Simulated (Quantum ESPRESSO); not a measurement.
# Zone-centre vibrations of ZnS

ZnS in the cubic space group F4̄3m; a = 5.448 Å. The modes were computed with PBE in Quantum ESPRESSO (a plane-wave cutoff of 1143 eV and 8 × 8 × 8 k-points), at the computed lattice constants. Each line is drawn with a width of 8 cm⁻¹, chosen for the plot; the lines are those of transverse modes, and the longitudinal ones of polar modes lie higher.

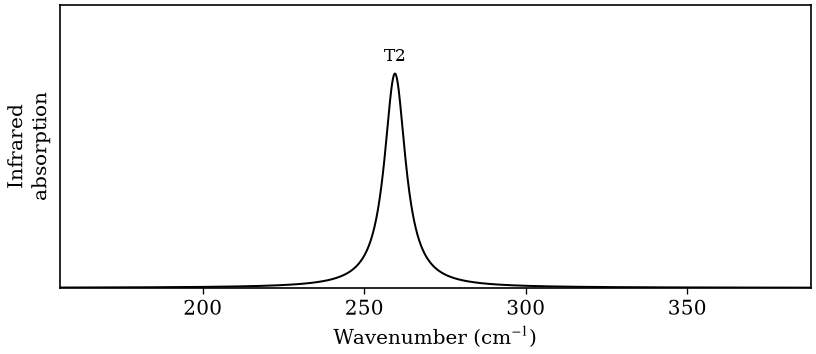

With two atoms in the primitive cell there are 3 optical modes. The two transverse ones lie at 259.5 cm⁻¹; the longitudinal one is lifted by its electric field.

Measured cost of this study's runs, whether or not they are used above (PBE, ZnS, 2 atoms, k-mesh 8×8×8, cutoff 84 Ry), on shared hosts:

| program | run | hardware | wall time |
| --- | --- | --- | --- |
| Quantum ESPRESSO's pw.x | SCF | 4 MPI ranks of Arm Neoverse V1 | 11 s |
| Quantum ESPRESSO's ph.x | phonons by linear response | 4 MPI ranks of Arm Neoverse V1 | 5.4 min |
| Quantum ESPRESSO's dynmat.x | zone-centre modes, IR and Raman | 1 thread of Arm Neoverse V1 | 0.45 s |

Each time is that of one step. Some steps read the files of earlier runs, which need not all be listed here.

[This study's Quantum ESPRESSO runs used version 7.5.]
